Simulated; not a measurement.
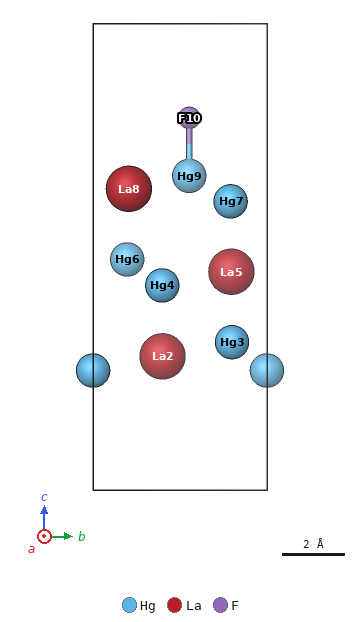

Figure 1. The starting structure (ball-and-stick view of the cell of the calculation, with the vacuum cut short, along the a axis; atoms are numbered from 1 in the order of the input). An atom can appear more than once, as a periodic image.

Geometry relaxation of La$_{3}$Hg$_{6}$F (part 1 of 2)

System: La$_{3}$Hg$_{6}$F (slab, 10 atoms in the cell).
Method: DFT PBE, scalar-relativistic, plane waves, PAW, no spin polarisation.

The structure derives from an entry of the Crystallography Open Database. The input holds or restrains some coordinates. Forces given for the steps count only the free coordinates. It belongs to a series of runs on one base structure; here: F over the place (0/4, 0/4) of the surface cell, its height relaxed. Figures and captions count atoms from 1; the log counts them from 0 in places.

### Input file
```yaml
crystal:
  lattice:
    - [5.0975928362, 0.0, 0.0]
    - [-2.5487964181, 5.6891591591, 0.0]
    - [0.0, 0.0, 25.4974550954]
  atoms:
    - { symbol: Hg, position: [0.4991074048, 0.9982148097, 0.3333666034] }
    - { symbol: La, position: [0.1989314521, 0.3978629042, 0.3515695805] }
    - { symbol: Hg, position: [0.8987554993, 0.7975109986, 0.3697725578] }
    - { symbol: Hg, position: [0.698038857, 0.3960777139, 0.4425774224] }
    - { symbol: La, position: [0.3975825888, 0.7939582209, 0.4602100592] }
    - { symbol: Hg, position: [0.0975947961, 0.1944524778, 0.4759415173] }
    - { symbol: Hg, position: [0.8967947963, 0.7893877201, 0.5505352838] }
    - { symbol: La, position: [0.6031426696, 0.2042494969, 0.5666337872] }
    - { symbol: Hg, position: [0.2777493702, 0.5514323673, 0.5832261276] }
    - { symbol: F, position: [0.2777493702, 0.5514323673, 0.6577433684] }
basis:
  ecutwfc: 420
kpoints:
  mp_grid: { grid: [6, 5, 1] }
hamiltonian:
  xc: pbe
scf:
  occupations: { method: gaussian, width: 0.1 }
output:
  forces: true
  eigenvalues: true
  write_density: true
  write_potential: true
  elf: true
  volumetric_format: npy
relax:
  adjacent_minimum: "off"
  f_tol: 0.02
  max_steps: 25
  constraints: [{ sites: [0, 1, 2, 3, 4, 5, 6, 7, 8] }, { site: 9, fix: xy }]
efield:
  axis: 3
  dipole_correction: true
  ramp_width: 0.04
```

Launch command:
```bash
dft run input.yaml --threads 4 --pin off --max-ram 10240MiB --backend cpu --events-out ev --progress --plain --runs-dir out
```

### The program's output
```
Engine: dft, aarch64-unknown-linux-gnu
Pseudopotentials: kind: paw
Pseudopotential: Hg, paw, valence charge 20, recommended cutoff 420 eV (normal), Hg.paw
Pseudopotential: La, paw, valence charge 11, recommended cutoff 420 eV (normal), La.paw
Pseudopotential: F, paw, valence charge 7, recommended cutoff 420 eV (normal), F.paw
Functional definition: PBE
  parameter kappa = 0.804
  parameter beta = 0.06672455060314922
  exchange = pbe_x(kappa = kappa, mu = beta*pi^2/3)
  correlation = pbe_c(beta = beta)
Crystal: 10 atoms, lattice volume = 739.452 Å³
Basis set: ecut = 420 eV, 14499 PW (Γ), exchange–correlation on 72×90×360 points (8 copies of the dense FFT grid, shifted against one another)
Bands: 96, of which v1, the nominal top of the filled ones, is band 80 counted from 1 (79 counted from 0)
Symmetry: 1 space group operations
Space group: P1 (ITA 1), of the structure as read, at distance tolerance 9.0e-5 Å
k-points: 16 of 30 (time reversal used)
Non-local potential: Hg, projectors of the file, l = 0: 3, l = 1: 2, l = 2: 2, l = 3: 1
Non-local potential: La, projectors of the file, l = 0: 3, l = 1: 2, l = 2: 2, l = 3: 3
Non-local potential: F, projectors of the file, l = 0: 2, l = 1: 2, l = 2: 1
PAW form: soft (Blöchl's): semilocal exchange-correlation on the pseudo side does not see the compensation charge
PAW one-centre angular grid: Hg, 590 points (default); XC on 64 Gauss nodes
PAW one-centre angular grid: La, 590 points (default); XC on 64 Gauss nodes
PAW one-centre angular grid: F, 110 points (default); XC on 64 Gauss nodes
Initial density: superposition of atomic densities (neutral atoms: chi_scale 0, normalization atom), corrected by the library's trained network
Initial wavefunctions: pseudopotential atomic-orbital guess
Functional: x = pbe(κ = 0.804, μ = 0.2195149727645171), c = pbe(β = 0.06672455060314922)
SCF iter   1: F=—  HF=-102440.601789 eV  |F-HF|=—  |Δ(HF+E_count)|=         —  Δρ=2.31e-3  dr2=9.05e-2  ethr=1.77e-3  p=-0.303 e·Å  D=-7.42e-2 V/Å  ΔV_dip=1.89 eV  dr2_dipole=1.60e-4  V_vac-E_F(+/−)=5.29/3.40 eV  ⟨swp⟩=9.2  Hψ=6827  notcnv=0
efield: sawtooth ramp at fractional position 0.9756 (placed from the atoms, in the widest stretch of the axis that holds none; the zero of the levels goes with the place), width 0.0400; the density the first Hamiltonian is built on has a dipole p = -0.303 e·Å; the dipole correction subtracts the counter field D = -7.42e-2 V/Å, which shifts the + side's vacuum level by +1.89 eV against the − side's; the planar-averaged density in the ramp window peaks in size at 5.0e-6 e/Å³
preconditioner: auto → LDOS  [metal: Δε(μ)=0.033 eV  Ē_g=8.792 eV  σ=0.100 eV  W_gap=0.18  n_scr=110 (ndim 8)  ℏωp=13.9 eV  f_vac=0.614  D(μ)=11.16/eV (n_scr^D=58)  β→1.0]
SCF iter   2: F=—  HF=-102440.607943 eV  |F-HF|=—  |Δ(HF+E_count)|=   6.15e-3  Δρ=1.38e-3  dr2=2.27e-2  ethr=5.66e-5  p=-0.309 e·Å  D=-7.57e-2 V/Å  ΔV_dip=1.93 eV  dr2_dipole=9.98e-4  V_vac-E_F(+/−)=5.30/3.38 eV  ⟨swp⟩=3.4  Hψ=3516  notcnv=0  defer=82
SCF iter   3: F=—  HF=-102440.604927 eV  |F-HF|=—  |Δ(HF+E_count)|=   3.02e-3  Δρ=6.48e-4  dr2=7.52e-3  ethr=1.42e-5  p=-0.305 e·Å  D=-7.46e-2 V/Å  ΔV_dip=1.90 eV  dr2_dipole=3.50e-5  V_vac-E_F(+/−)=5.29/3.39 eV  ⟨swp⟩=2.8  Hψ=2635  notcnv=0  defer=82
SCF iter   4: F=—  HF=-102440.603987 eV  |F-HF|=—  |Δ(HF+E_count)|=   9.40e-4  Δρ=2.88e-4  dr2=1.44e-3  ethr=4.70e-6  p=-0.299 e·Å  D=-7.33e-2 V/Å  ΔV_dip=1.87 eV  dr2_dipole=1.00e-7  V_vac-E_F(+/−)=5.27/3.40 eV  ⟨swp⟩=2.0  Hψ=2176  notcnv=0  defer=34
SCF iter   5: F=—  HF=-102440.603840 eV  |F-HF|=—  |Δ(HF+E_count)|=   1.47e-4  Δρ=1.12e-4  dr2=1.83e-4  ethr=9.02e-7  p=-0.298 e·Å  D=-7.29e-2 V/Å  ΔV_dip=1.86 eV  dr2_dipole=2.66e-6  V_vac-E_F(+/−)=5.26/3.40 eV  ⟨swp⟩=2.0  Hψ=2199  notcnv=0  defer=34
SCF iter   6: F=—  HF=-102440.603819 eV  |F-HF|=—  |Δ(HF+E_count)|=   2.08e-5  Δρ=3.76e-5  dr2=2.76e-5  ethr=1.15e-7  p=-0.297 e·Å  D=-7.28e-2 V/Å  ΔV_dip=1.86 eV  dr2_dipole=3.01e-6  V_vac-E_F(+/−)=5.26/3.40 eV  ⟨swp⟩=2.5  Hψ=2612  notcnv=0  defer=34
iter 7 did not close the SCF: its close was put off until two iterations running show no level that it waits for move by more than its bar (scf_convergence_deferred on its scf_iter line)
SCF iter   7: F=-102440.603820 eV  HF=-102440.603823 eV  |F-HF|=3.24e-6  |Δ(HF+E_count)|=   3.73e-6  Δρ=1.89e-5  dr2=5.35e-6  ethr=6.25e-9  p=-0.297 e·Å  D=-7.27e-2 V/Å  ΔV_dip=1.85 eV  dr2_dipole=4.20e-7  V_vac-E_F(+/−)=5.26/3.40 eV  ⟨swp⟩=27.0  Hψ=18577  notcnv=0
SCF iter   8: F=-102440.603823 eV  HF=-102440.603823 eV  |F-HF|=6.56e-7  |Δ(HF+E_count)|=   4.39e-7  Δρ=7.12e-6  dr2=1.11e-6  ethr=3.34e-9  p=-0.297 e·Å  D=-7.27e-2 V/Å  ΔV_dip=1.85 eV  dr2_dipole=2.63e-8  V_vac-E_F(+/−)=5.26/3.40 eV  ⟨swp⟩=12.0  Hψ=13766  notcnv=0
SCF 1 converged in 8 iterations: F = -102440.603823 eV  dr2 = 1.11e-6
  greatest PAW one-centre occupation: 1.000 electrons in one spin orbital (limit 2), on the Hg atom at site 3 (counted from 0), in its partial waves of l = 0
relax step   1: F+E_penalty+E_count = -102440.60382261 eV  Δ(F+E_penalty+E_count) = +0.000e0 eV  max|allowed force component| = 4.654e0 eV/Å  Δτ_max = 0.0000 Å  (8 SCF iters, dr2 threshold 1.00e-5 eV, accepted)
Initial density: handed on by an earlier stage of this run
Initial wavefunctions: those handed on with the density
iter 1 solved again at ethr=1.41e-4 eV; its pass at ethr=3.10e-3 eV (dr2=2.26e-1 eV) is discarded
SCF iter   1: F=—  HF=-102441.059470 eV  |F-HF|=—  |Δ(HF+E_count)|=         —  Δρ=5.12e-3  dr2=2.30e-1  ethr=1.41e-4  p=-0.297 e·Å  D=-7.27e-2 V/Å  ΔV_dip=1.85 eV  dr2_dipole=7.43e-2  V_vac-E_F(+/−)=5.27/3.42 eV  ⟨swp⟩=1.3  Hψ=4995  notcnv=0  defer=14
efield: sawtooth ramp at fractional position 0.9756 (handed on by an earlier solve), width 0.0400; the density the first Hamiltonian is built on has a dipole p = -0.297 e·Å; the dipole correction subtracts the counter field D = -7.27e-2 V/Å, which shifts the + side's vacuum level by +1.85 eV against the − side's; the planar-averaged density in the ramp window peaks in size at 4.6e-6 e/Å³
preconditioner: auto → LDOS  [metal: Δε(μ)=0.041 eV  Ē_g=8.991 eV  σ=0.100 eV  W_gap=0.23  n_scr=110 (ndim 8)  ℏωp=14.1 eV  f_vac=0.614  D(μ)=12.19/eV (n_scr^D=72)  β→1.0]
SCF iter   2: F=—  HF=-102441.014685 eV  |F-HF|=—  |Δ(HF+E_count)|=   4.48e-2  Δρ=2.24e-3  dr2=2.17e-2  ethr=1.41e-4  p=-0.408 e·Å  D=-9.99e-2 V/Å  ΔV_dip=2.55 eV  dr2_dipole=4.92e-4  V_vac-E_F(+/−)=5.95/3.41 eV  ⟨swp⟩=2.5  Hψ=2387  notcnv=0  defer=14
SCF iter   3: F=—  HF=-102441.009239 eV  |F-HF|=—  |Δ(HF+E_count)|=   5.45e-3  Δρ=5.05e-4  dr2=3.34e-3  ethr=1.36e-5  p=-0.400 e·Å  D=-9.80e-2 V/Å  ΔV_dip=2.50 eV  dr2_dipole=4.45e-4  V_vac-E_F(+/−)=5.91/3.41 eV  ⟨swp⟩=2.0  Hψ=2626  notcnv=0  defer=17
SCF iter   4: F=—  HF=-102441.009332 eV  |F-HF|=—  |Δ(HF+E_count)|=   9.32e-5  Δρ=2.32e-4  dr2=4.92e-4  ethr=2.08e-6  p=-0.406 e·Å  D=-9.95e-2 V/Å  ΔV_dip=2.54 eV  dr2_dipole=5.53e-5  V_vac-E_F(+/−)=5.94/3.41 eV  ⟨swp⟩=2.2  Hψ=2271  notcnv=0  defer=17
SCF iter   5: F=-102441.009220 eV  HF=-102441.009278 eV  |F-HF|=5.78e-5  |Δ(HF+E_count)|=   5.42e-5  Δρ=7.22e-5  dr2=9.10e-5  ethr=6.25e-8  p=-0.410 e·Å  D=-1.00e-1 V/Å  ΔV_dip=2.56 eV  dr2_dipole=7.67e-8  V_vac-E_F(+/−)=5.97/3.41 eV  ⟨swp⟩=24.8  Hψ=19242  notcnv=0
SCF 2 converged in 5 iterations: F = -102441.009220 eV  dr2 = 9.10e-5
  Residual-converged pass: ⟨swp⟩=1.1  Hψ=1647  notcnv=0  max |occ|·‖R‖ = 7.1e-9 eV (tolerance 1.0e-8 eV)  dr2=9.10e-5  dr2_onsite=1.69e-6  max |Δocc| = 9.5e-11
relax step   2: F+E_penalty+E_count = -102441.00922023 eV  Δ(F+E_penalty+E_count) = -4.054e-1 eV  max|allowed force component| = 1.033e0 eV/Å  Δτ_max = 0.1538 Å  (5 SCF iters, dr2 threshold 1.00e-4 eV, accepted)
SCF iter   1: F=—  HF=-102441.051296 eV  |F-HF|=—  |Δ(HF+E_count)|=         —  Δρ=2.19e-3  dr2=3.04e-2  ethr=2.35e-4  p=-0.410 e·Å  D=-1.00e-1 V/Å  ΔV_dip=2.56 eV  dr2_dipole=8.97e-3  V_vac-E_F(+/−)=5.97/3.41 eV  ⟨swp⟩=2.3  Hψ=2835  notcnv=0
efield: sawtooth ramp at fractional position 0.9756 (handed on by an earlier solve), width 0.0400; the density the first Hamiltonian is built on has a dipole p = -0.410 e·Å; the dipole correction subtracts the counter field D = -1.00e-1 V/Å, which shifts the + side's vacuum level by +2.56 eV against the − side's; the planar-averaged density in the ramp window peaks in size at 4.0e-6 e/Å³
preconditioner: auto → LDOS  [metal: Δε(μ)=0.044 eV  Ē_g=8.940 eV  σ=0.100 eV  W_gap=0.24  n_scr=110 (ndim 8)  ℏωp=14.1 eV  f_vac=0.613  D(μ)=12.30/eV (n_scr^D=72)  β→1.0]
SCF iter   2: F=—  HF=-102441.044729 eV  |F-HF|=—  |Δ(HF+E_count)|=   6.57e-3  Δρ=9.57e-4  dr2=4.49e-3  ethr=1.90e-5  p=-0.455 e·Å  D=-1.11e-1 V/Å  ΔV_dip=2.84 eV  dr2_dipole=1.56e-4  V_vac-E_F(+/−)=6.25/3.41 eV  ⟨swp⟩=2.0  Hψ=2627  notcnv=0
SCF iter   3: F=—  HF=-102441.043929 eV  |F-HF|=—  |Δ(HF+E_count)|=   8.00e-4  Δρ=2.11e-4  dr2=5.48e-4  ethr=2.81e-6  p=-0.450 e·Å  D=-1.10e-1 V/Å  ΔV_dip=2.81 eV  dr2_dipole=7.43e-5  V_vac-E_F(+/−)=6.22/3.41 eV  ⟨swp⟩=2.1  Hψ=2271  notcnv=0
SCF iter   4: F=—  HF=-102441.044043 eV  |F-HF|=—  |Δ(HF+E_count)|=   1.14e-4  Δρ=1.07e-4  dr2=9.91e-5  ethr=3.43e-7  p=-0.454 e·Å  D=-1.11e-1 V/Å  ΔV_dip=2.83 eV  dr2_dipole=8.15e-6  V_vac-E_F(+/−)=6.24/3.41 eV  ⟨swp⟩=2.3  Hψ=2285  notcnv=0
SCF iter   5: F=-102441.044027 eV  HF=-102441.044038 eV  |F-HF|=1.11e-5  |Δ(HF+E_count)|=   5.31e-6  Δρ=3.32e-5  dr2=1.94e-5  ethr=4.17e-8  p=-0.455 e·Å  D=-1.11e-1 V/Å  ΔV_dip=2.84 eV  dr2_dipole=2.67e-9  V_vac-E_F(+/−)=6.25/3.41 eV  ⟨swp⟩=25.0  Hψ=19279  notcnv=0
SCF 3 converged in 5 iterations: F = -102441.044027 eV  dr2 = 1.94e-5
relax step   3: F+E_penalty+E_count = -102441.04402672 eV  Δ(F+E_penalty+E_count) = -3.481e-2 eV  max|allowed force component| = 1.388e-1 eV/Å  Δτ_max = 0.0621 Å  (5 SCF iters, dr2 threshold 6.67e-5 eV, accepted)
SCF iter   1: F=—  HF=-102441.045113 eV  |F-HF|=—  |Δ(HF+E_count)|=         —  Δρ=4.42e-4  dr2=1.11e-3  ethr=7.11e-6  p=-0.455 e·Å  D=-1.11e-1 V/Å  ΔV_dip=2.84 eV  dr2_dipole=3.00e-4  V_vac-E_F(+/−)=6.25/3.41 eV  ⟨swp⟩=2.4  Hψ=2754  notcnv=0
efield: sawtooth ramp at fractional position 0.9756 (handed on by an earlier solve), width 0.0400; the density the first Hamiltonian is built on has a dipole p = -0.455 e·Å; the dipole correction subtracts the counter field D = -1.11e-1 V/Å, which shifts the + side's vacuum level by +2.84 eV against the − side's; the planar-averaged density in the ramp window peaks in size at 4.4e-6 e/Å³
preconditioner: auto → LDOS  [metal: Δε(μ)=0.039 eV  Ē_g=8.926 eV  σ=0.100 eV  W_gap=0.21  n_scr=110 (ndim 8)  ℏωp=14.1 eV  f_vac=0.613  D(μ)=12.30/eV (n_scr^D=72)  β→1.0]
SCF iter   2: F=—  HF=-102441.044809 eV  |F-HF|=—  |Δ(HF+E_count)|=   3.04e-4  Δρ=2.03e-4  dr2=2.05e-4  ethr=6.95e-7  p=-0.464 e·Å  D=-1.14e-1 V/Å  ΔV_dip=2.90 eV  dr2_dipole=4.75e-6  V_vac-E_F(+/−)=6.30/3.41 eV  ⟨swp⟩=2.0  Hψ=2629  notcnv=0
SCF iter   3: F=—  HF=-102441.044776 eV  |F-HF|=—  |Δ(HF+E_count)|=   3.22e-5  Δρ=4.52e-5  dr2=2.87e-5  ethr=1.28e-7  p=-0.463 e·Å  D=-1.13e-1 V/Å  ΔV_dip=2.89 eV  dr2_dipole=2.84e-6  V_vac-E_F(+/−)=6.30/3.41 eV  ⟨swp⟩=2.1  Hψ=2272  notcnv=0
SCF iter   4: F=—  HF=-102441.044795 eV  |F-HF|=—  |Δ(HF+E_count)|=   1.88e-5  Δρ=2.50e-5  dr2=5.78e-6  ethr=1.79e-8  p=-0.464 e·Å  D=-1.13e-1 V/Å  ΔV_dip=2.89 eV  dr2_dipole=2.04e-7  V_vac-E_F(+/−)=6.30/3.41 eV  ⟨swp⟩=2.4  Hψ=2498  notcnv=0
SCF iter   5: F=-102441.044796 eV  HF=-102441.044796 eV  |F-HF|=6.41e-8  |Δ(HF+E_count)|=   1.10e-6  Δρ=6.11e-6  dr2=9.72e-7  ethr=7.52e-10  p=-0.464 e·Å  D=-1.14e-1 V/Å  ΔV_dip=2.89 eV  dr2_dipole=8.69e-9  V_vac-E_F(+/−)=6.30/3.41 eV  ⟨swp⟩=19.6  Hψ=16577  notcnv=0
SCF 4 converged in 5 iterations: F = -102441.044796 eV  dr2 = 9.72e-7
  Residual-converged pass: ⟨swp⟩=1.0  Hψ=1600  notcnv=0  max |occ|·‖R‖ = 7.0e-9 eV (tolerance 1.0e-8 eV)  dr2=9.72e-7  dr2_onsite=1.34e-8  max |Δocc| = 3.3e-11
relax step   4: F+E_penalty+E_count = -102441.04479627 eV  Δ(F+E_penalty+E_count) = -7.696e-4 eV  max|allowed force component| = 8.102e-3 eV/Å  Δτ_max = 0.0120 Å  (5 SCF iters, dr2 threshold 1.20e-6 eV, accepted)
iter 1 solved again at ethr=6.23e-10 eV; its pass at ethr=3.10e-3 eV (dr2=9.97e-7 eV) is discarded
SCF iter   1: F=—  HF=-102441.044862 eV  |F-HF|=—  |Δ(HF+E_count)|=         —  Δρ=6.64e-6  dr2=9.95e-7  ethr=6.23e-10  p=-0.464 e·Å  D=-1.14e-1 V/Å  ΔV_dip=2.89 eV  dr2_dipole=6.19e-9  V_vac-E_F(+/−)=6.30/3.41 eV  ⟨swp⟩=1.0  Hψ=3680  notcnv=0
efield: sawtooth ramp at fractional position 0.9756 (handed on by an earlier solve), width 0.0400; the density the first Hamiltonian is built on has a dipole p = -0.464 e·Å; the dipole correction subtracts the counter field D = -1.14e-1 V/Å, which shifts the + side's vacuum level by +2.89 eV against the − side's; the planar-averaged density in the ramp window peaks in size at 4.6e-6 e/Å³
preconditioner: auto → LDOS  [metal: Δε(μ)=0.037 eV  Ē_g=8.924 eV  σ=0.100 eV  W_gap=0.21  n_scr=110 (ndim 8)  ℏωp=14.1 eV  f_vac=0.613  D(μ)=12.29/eV (n_scr^D=72)  β→1.0]
SCF iter   2: F=—  HF=-102441.044797 eV  |F-HF|=—  |Δ(HF+E_count)|=   6.52e-5  Δρ=4.98e-6  dr2=3.03e-7  ethr=6.22e-10  p=-0.464 e·Å  D=-1.14e-1 V/Å  ΔV_dip=2.90 eV  dr2_dipole=1.70e-9  V_vac-E_F(+/−)=6.30/3.41 eV  ⟨swp⟩=2.4  Hψ=2478  notcnv=0
SCF iter   3: F=—  HF=-102441.044797 eV  |F-HF|=—  |Δ(HF+E_count)|=   1.16e-7  Δρ=4.33e-6  dr2=1.93e-7  ethr=6.25e-11  p=-0.464 e·Å  D=-1.14e-1 V/Å  ΔV_dip=2.90 eV  dr2_dipole=2.61e-9  V_vac-E_F(+/−)=6.30/3.41 eV  ⟨swp⟩=12.8  Hψ=12555  notcnv=0
SCF iter   4: F=-102441.044797 eV  HF=-102441.044797 eV  |F-HF|=2.57e-8  |Δ(HF+E_count)|=   2.94e-8  Δρ=7.60e-7  dr2=6.60e-9  ethr=6.25e-11  p=-0.464 e·Å  D=-1.14e-1 V/Å  ΔV_dip=2.90 eV  dr2_dipole=8.29e-11  V_vac-E_F(+/−)=6.30/3.41 eV  ⟨swp⟩=10.1  Hψ=12530  notcnv=0
SCF 5 converged in 4 iterations: F = -102441.044797 eV  dr2 = 6.60e-9
relax step   5: F+E_penalty+E_count = -102441.04479695 eV  Δ(F+E_penalty+E_count) = -6.754e-7 eV  max|allowed force component| = 8.546e-3 eV/Å  Δτ_max = 0.0000 Å  (4 SCF iters, accepted)
```

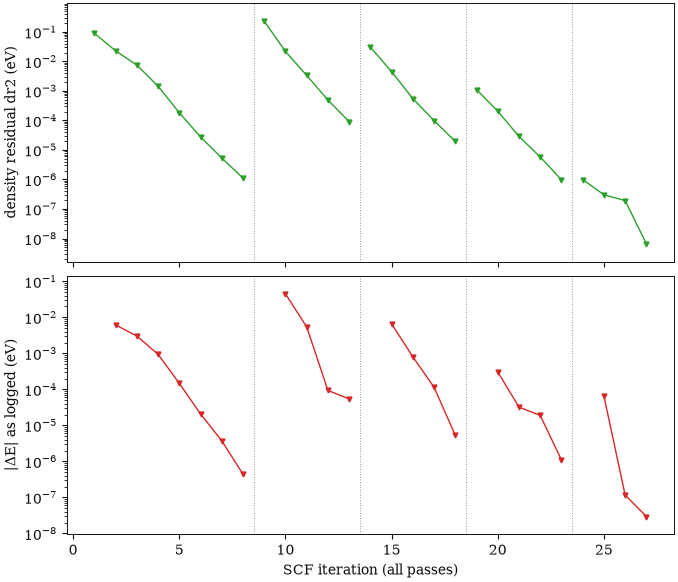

Figure 2. Convergence of the self-consistent field: density residual dr2 and size of the energy change against the SCF iteration. The dotted lines part the SCF passes of the relaxation: geometry steps, rejected trials and re-solves on a re-selected basis. The 5 passes take 4 to 8 iterations each, 27 in all.

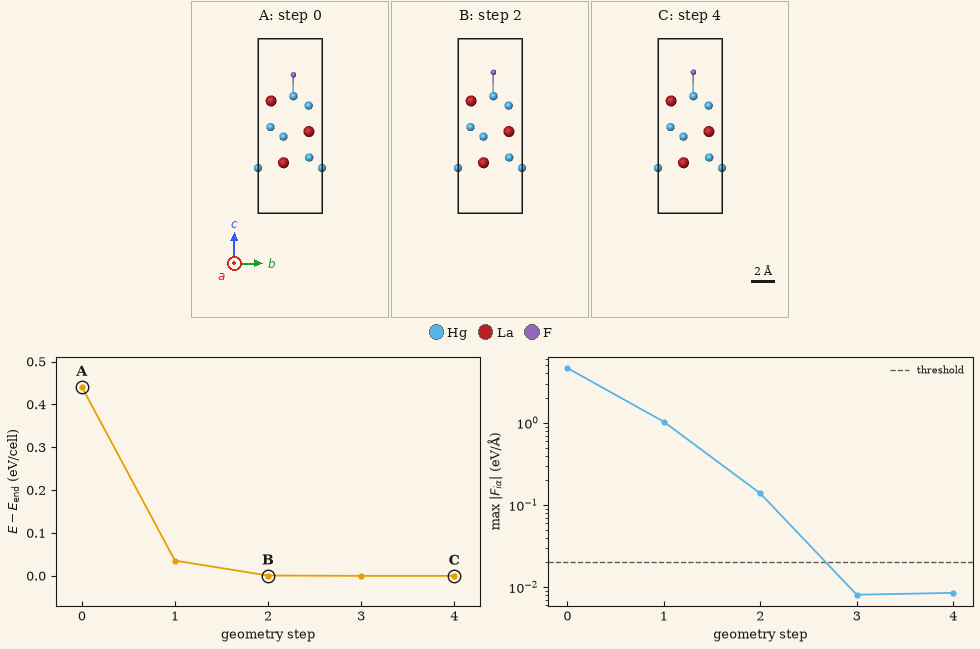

Figure 3. Frames of the restrained relaxation (ball-and-stick view of the cell of the calculation, with the vacuum cut short, along the a axis) above the curves, on which the letters mark them (the first geometry is step 0 here and step 1 in the log).

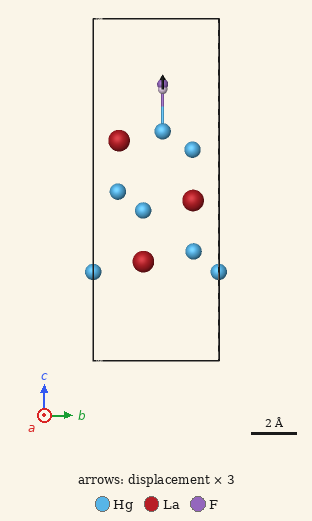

Figure 4. Start (faint) and end (solid) with the displacements as black arrows, magnified 3 times (ball-and-stick view of the cell of the calculation, with the vacuum cut short, along the a axis). The energy falls by 0.441 eV per cell of the calculation in 4 geometry steps. The largest force component goes from 4.7 to 0.0085 eV/Å. F10 moves most: 0.23 Å. Hg and La stay in place. The lattice vectors keep their values. Among the contacts that change: Hg9–F10 1.900 → 2.128 Å. (Atoms are counted from 1 in the order of the input.)

The PBE relaxation behind this (10 atoms in its input) took 3.2 min of wall time on 4 threads of Arm Neoverse V2, with a peak memory of 2.2 GiB. The host was shared, so the time is rough. The program was a development build.
